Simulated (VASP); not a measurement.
# Atoms in IrO₂

IrO₂ (space group P4₂/mnm, No. 136), a = 4.494 Å and c = 3.177 Å. Cell and atoms were relaxed with r²SCAN with rVV10 dispersion in VASP.

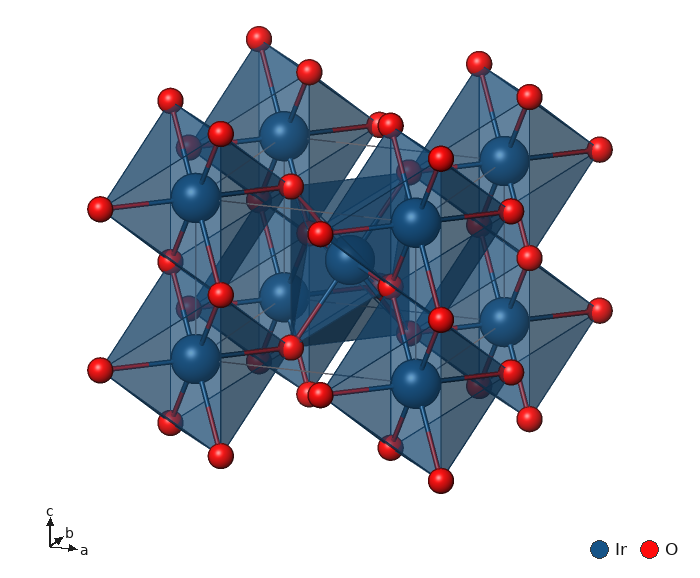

The Ir atoms sit inside the shaded polyhedra. Thin lines mark the conventional cell. Atoms beyond the cell are drawn where they complete the neighbours of those inside.

Each Ir has six O neighbours, 1.96–2.00 Å away, at the corners of a distorted octahedron. The IrO₆ octahedra share edges and corners with one another. Each O is bound to three Ir. The bonds link all atoms into one three-dimensional net.

The conventional cell holds 2 formula units in 64.2 Å³, which makes a density of 11.61 g/cm³.

Cost of the run (VASP, cell relaxation, r2SCAN+rVV10, IrO2, 6 atoms, k-mesh 8×8×12, cutoff 520 eV): 16 min of wall time on 8 MPI ranks of AMD EPYC 7R43 (Zen 3), shared host.
